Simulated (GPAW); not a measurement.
# In K ELNES/XANES of CaIn (Pm-3m) from DFT, part 3 of 3

Aim: the near-edge shape at the In K edge of CaIn (Pm-3m), and what the core hole does to it.

GPAW 26.7.0; X-ray absorption from dipole matrix elements to empty bands, plane-wave PAW LDA.

So far. Step 6 (Spectrum with FCH, In atom 1): Against the first run the r.m.s. difference is 1 %. The highest intensity below 24 eV stays at 7.0 eV. Step 7 (Spectrum with HCH, In atom 1): Against the first run the r.m.s. difference is 2 %. The highest intensity below 24 eV goes from 7.0 eV (1.16) to 7.6 eV (1.15).

## Step 9: Spectrum with XCH, In atom 1

A smaller cell brings the holes closer; here they are 3.8 Å apart.

Changed against the first core-hole run: supercell atoms from 8 to 2; the field's mesh follows (5×5×5 to 6×6×6).

xas.py reads:

```python
import numpy as np
from ase import Atoms
from ase.parallel import parprint, paropen
from gpaw import GPAW, PW, FermiDirac, Mixer, MixerDif, setup_paths
from gpaw.test import gen
setup_paths.insert(0, '.')
gen('In', name='fch1s', xcname='LDA', corehole=(1, 0, 1), write_xml=True)
from gpaw.mpi import world
world.barrier()

atoms = Atoms('InCa',
    cell=[[3.84336532, 0, 0],
     [0, 3.84336532, 0],
     [0, 0, 3.84336532]],
    scaled_positions=[[0.5, 0.5, 0.5],
     [0, 0, 0]],
    pbc=True)
atoms.calc = calc = GPAW(legacy_gpaw=True, mode=PW(430), xc='LDA', setups={0: 'fch1s'},
    kpts={'size': (6, 6, 6), 'gamma': True}, occupations=FermiDirac(0.1),
    charge=-1, mixer=Mixer(0.1, 5, 50), maxiter=150,
    convergence={'density': 0.0001}, txt='scf.txt')
energy = atoms.get_potential_energy() + calc.get_reference_energy()
ef = calc.get_fermi_level()
out = dict(energy=energy, fermi=ef, forces=atoms.get_forces().tolist())
parprint(f'all-electron energy {energy:.4f} eV, Fermi level {ef:.4f} eV')
ev = np.array([[calc.get_eigenvalues(k, s) for k in range(len(calc.get_ibz_k_points()))] for s in range(calc.get_number_of_spins())])
out['homo'], out['lumo'], out['counts'] = ev[ev < ef].max(), ev[ev > ef].min(), sorted(set((ev < ef).sum((0, 2)).tolist()))
out['filled'] = (ev[:, 0] < ef).sum(1).tolist()

from ase.units import Ha
from gpaw.xas import dipole_matrix_elements
nb = int(calc.get_number_of_electrons() / 2) + 37
top = nb
nscf = calc.fixed_density(kpts={'size': (7, 7, 7), 'gamma': True},
    convergence={'eigenstates': 1.0}, txt='nscf.txt')
nscf.diagonalize_full_hamiltonian(nbands=nb)
cell = atoms.cell.array
ops = [cell.T @ U.T @ np.linalg.inv(cell.T) for U in nscf.wfs.kd.symmetry.op_scc]
E = np.arange(-6, 34, 0.1)
fwhm = np.interp(E, [4, 25], [7.91, 7.91])
Y, X, zero, highest = 0, 0, 1e9, 1e9
for spin in range(nscf.get_number_of_spins()):
    wfs = nscf.wfs
    A = dipole_matrix_elements(wfs.setups[0])
    eps = np.zeros((wfs.kd.nibzkpts, nb))
    d = np.zeros((3, A.shape[1], wfs.kd.nibzkpts, nb), complex)
    for kpt in wfs.kpt_u:
        if kpt.s == spin and 0 in kpt.P_ani:
            eps[kpt.k] = kpt.eps_n * Ha
            d[:, :, kpt.k] = (kpt.weight * wfs.nspins / 2) ** 0.5 * np.inner(A, kpt.P_ani[0])
    world.sum(eps)
    world.sum(d)
    T = np.einsum('amkn,bmkn->abkn', d, d.conj()).real
    T = sum(np.einsum('ai,ijkn,bj->abkn', R, T, R) for R in ops) / len(ops)
    empty = eps > ef
    zero, highest = min(zero, eps[empty].min()), min(highest, eps[:, top - 1].min())
    lines = [(eps, T, empty)] if spin == 0 else lines + [(eps, T, empty)]
for eps, T, empty in lines:
    f = np.einsum('aakn->akn', T).reshape(3, -1)
    x = eps.ravel() - zero
    w = np.interp(x, E, fwhm) / 2.35482
    g = np.exp(-0.5 * ((E[:, None] - x) / w) ** 2) / (w * (2 * np.pi) ** 0.5)
    Y = Y + (f * empty.ravel()) @ g.T
    X = X + (f * ~empty.ravel()) @ g.T
out.update(E=E.round(2).tolist(), xas=Y.tolist(), xes=X.tolist(), zero=zero, valid=highest - zero, nk=len(eps), nb=nb)
for i in range(0, len(E), 10):
    parprint(f'{E[i]:7.2f}', *(f'{v:10.3e}' for v in Y[:, i]))
import json
with paropen('out.json', 'w') as f:
    json.dump(out, f)
```

On the command line:

```bash
$ OMP_NUM_THREADS=1 mpirun -n 4 gpaw python xas.py
```

Numbers of over 12 decimals in the logs are rounded to 6 here.

The log of the run:

```text
Input parameters:
  charge: -1
  convergence: {density: 0.0001}
  kpts: {gamma: True,
         size: (6, 6, 6)}
  maxiter: 150
  mixer: {backend: pulay,
          beta: 0.1,
          method: separate,
          nmaxold: 5,
          weight: 50}
  mode: {ecut: 430.0,
         name: pw}
  occupations: {fixmagmom: False,
                name: fermi-dirac,
                width: 0.1}
  setups: {0: fch1s}

Initialize ...

[...]
*d    :    -0.255654
--------------------------------

Diagonalizing with gridspacing h=0.050

state   all-electron     PAW
-------------------------------
5s:      -0.660150    -0.661222
5p:      -0.387573    -0.389203
4d:      -1.255654    -1.256519
*f:                   -0.025681
-------------------------------
all-electron energy -150314.7246 eV, Fermi level 5.8845 eV
[...]
32.00  1.160e-08  1.160e-08  1.160e-08
  33.00  9.505e-09  9.505e-09  9.505e-09
[key lines of the parts left out:]
Converged after 18 iterations.
Dipole moment: (-0.000000, -0.000000, 0.000000) |e|*Ang
Free energy:    -15.427185
Fermi level: 5.88454
```

Wall time 21 s (4 MPI ranks of Arm Neoverse V2, shared host); peak memory 0.33 GiB.

These settings depart from the first run's and aren't meant as converged.

Against the first run the r.m.s. difference is 2 %. The highest intensity below 24 eV goes from 7.0 eV (1.16) to 7.6 eV (1.15).

| E (eV) | first run | this run |
| --- | --- | --- |
| -2.0 | 0.32 | 0.37 |
| -0.5 | 0.50 | 0.55 |
| 1.0 | 0.70 | 0.74 |
| 2.5 | 0.89 | 0.90 |
| 4.0 | 1.04 | 1.02 |
| 5.5 | 1.13 | 1.11 |
| 7.0 | 1.16 | 1.15 |
| 8.5 | 1.14 | 1.15 |
| 10.0 | 1.09 | 1.11 |
| 11.5 | 1.03 | 1.06 |
| 13.0 | 1.00 | 1.02 |
| 14.5 | 0.98 | 0.99 |
| 16.0 | 0.98 | 0.96 |
| 17.5 | 0.97 | 0.94 |
| 19.0 | 0.95 | 0.91 |
| 20.5 | 0.94 | 0.90 |
| 22.0 | 0.93 | 0.92 |
| 23.5 | 0.95 | 0.95 |
| 25.0 | 0.98 | 0.99 |
| 26.5 | 1.00 | 1.01 |
| 28.0 | 1.00 | 0.99 |
| 29.5 | 0.96 | 0.91 |

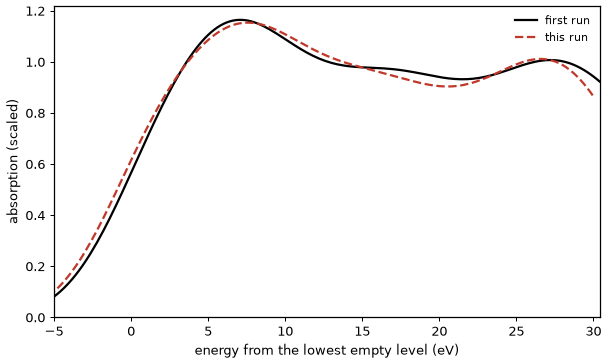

This run beside the first core-hole run.

## Step 10: What the core hole does

Both curves are counted from their own zero, so only the shift of weight within the empty states shows.

| E (eV) | no hole | XCH |
| --- | --- | --- |
| -2.0 | 0.30 | 0.32 |
| -1.0 | 0.41 | 0.44 |
| 0.0 | 0.53 | 0.57 |
| 1.0 | 0.65 | 0.70 |
| 2.0 | 0.76 | 0.83 |
| 3.0 | 0.87 | 0.94 |
| 4.0 | 0.96 | 1.04 |
| 5.0 | 1.04 | 1.11 |
| 6.0 | 1.10 | 1.15 |
| 7.0 | 1.14 | 1.16 |
| 8.0 | 1.15 | 1.16 |
| 9.0 | 1.14 | 1.13 |
| 10.0 | 1.12 | 1.09 |
| 11.0 | 1.09 | 1.05 |
| 12.0 | 1.06 | 1.02 |
| 13.0 | 1.04 | 1.00 |
| 14.0 | 1.02 | 0.98 |
| 15.0 | 1.02 | 0.98 |
| 16.0 | 1.01 | 0.98 |
| 17.0 | 1.01 | 0.97 |
| 18.0 | 1.00 | 0.96 |
| 19.0 | 0.99 | 0.95 |
| 20.0 | 0.98 | 0.94 |
| 21.0 | 0.97 | 0.93 |
| 22.0 | 0.96 | 0.93 |
| 23.0 | 0.96 | 0.94 |
| 24.0 | 0.98 | 0.96 |
| 25.0 | 0.99 | 0.98 |
| 26.0 | 1.01 | 1.00 |
| 27.0 | 1.02 | 1.01 |
| 28.0 | 1.02 | 1.00 |
| 29.0 | 0.99 | 0.98 |
| 30.0 | 0.93 | 0.94 |

With each curve scaled to its own mean, the area from −2 to 6 eV with the hole is 6.3 against 5.9, and the centre of weight from −1 to 20 eV moves by -0.2 eV (first and strongest maxima below 20 eV: 8.2 eV (1.15) without the hole, 7.0 eV (1.16) with it), a small effect on these measures.

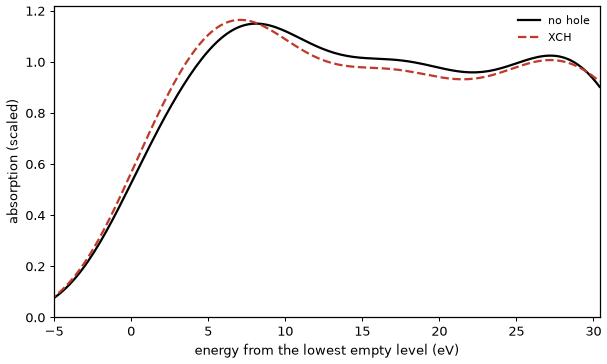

The In K edge with and without the core hole, each from its own zero; the highest intensity below 24 eV lies at 7.0 eV with the hole.

## Step 11: What came out

```yaml
absorber_and_edge: In K, atom 1 of the ground-state input (counted from 1)
surroundings: 8 Ca at 3.33 Å and 6 In at 3.84 Å (cube and octahedron, as in bcc, site symmetry m-3m)
highest_intensity_below_24_ev: 7.0 eV above the zero, height 1.16
```

The In K edge of atom 1, with 8 Ca at 3.33 Å and 6 In at 3.84 Å (cube and octahedron, as in bcc, site symmetry m-3m), has its highest intensity of the first 24 eV at 7.0 eV above the zero, 1.2 times the mean level of the first 20 eV (Gaussian full width 7.91 eV). With each curve scaled to its own mean, the area from −2 to 6 eV with the hole is 6.3 against 5.9, and the centre of weight from −1 to 20 eV moves by -0.2 eV (first and strongest maxima below 20 eV: 8.2 eV (1.15) without the hole, 7.0 eV (1.16) with it), a small effect on these measures. Changing the core hole to FCH alters the shape by 1 % r.m.s., so the result is insensitive to this choice. Changing the core hole from full to half alters the shape by 2 % r.m.s., so the result is insensitive to this choice. A cell with holes 3.8 Å apart changes the curve by 2 % r.m.s. (2 % after the best shift). The script folds with a Gaussian, whereas the core hole's own line is a Lorentzian, so the onset is too steep and the first peak too high. Lifetime broadening is put in by hand, and intensities beyond about 20 eV depend on it and on the partial waves. The structure is a computed Materials Project entry and may be a hypothetical form.

[Banner, clock and machine lines of the logs are left out without a mark of their own.]

[Logs are printed without paths, hosts, clocks, repeated set-up lines and the standing remarks that a program may print on its own settings, such as how far it seeks lower states.]

[Hosts, paths, dates, database ids (printed as entryN), source tags and the programs' standing remarks are cut or masked in the printed files.]

[Lists of maxima count a maximum above −3 eV only where it reaches 4 % of the highest in the window and stands out from its surroundings by 2 % of it (1.5 % where it reaches 55 %); shoulders and weaker maxima are passed over, and of the rest the first, up to two pre-edge ones and the few strongest are named.]
